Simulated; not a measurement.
# ε₂ of MoSe₂: LDA, r²SCAN and PBE compared

MoSe₂, hexagonal, space group P6₃/mmc (No. 194), a = 3.288 Å and c = 12.900 Å. The same cell was run with LDA, r²SCAN and PBE on 9 × 9 × 2 k-points, from independent transitions between the bands. The plot shows ε₂ for a field along the optic axis.

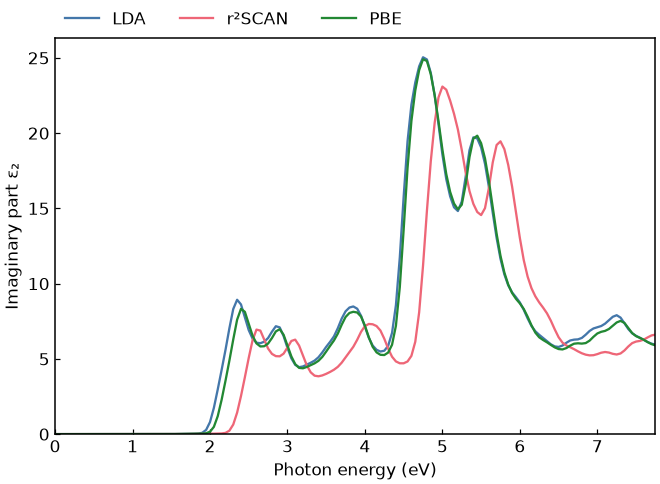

```
functional  smallest vertical gap (eV)  ε∞, field along the optic axis
       LDA                        1.37                           10.84
    r²SCAN                        1.48                            9.60
       PBE                        1.38                           10.53
```

r²SCAN opens the widest vertical gap, 1.48 eV, 0.11 eV more than LDA, and has the lowest ε∞. Small bumps can be left over from the k-mesh. Local fields are left out. With LDA the smallest gap of all, 0.88 eV on the mesh, is indirect; the weak absorption that sets in there needs phonons and is missing here. All of these functionals as a rule give too small a gap.

Values given without a source come from calculations.

What the underlying runs cost (SCF and optical response, MoSe2, 6 atoms, k-mesh 8×8×2, dense mesh 9×9×2), all on 4 threads of Arm Neoverse V2, shared host:

| level | cutoff | wall time |
| --- | --- | --- |
| PBE | 420 eV | 2.3 min |
| LDA | 420 eV | 2.3 min |
| r2SCAN | 500 eV | 2.8 min |
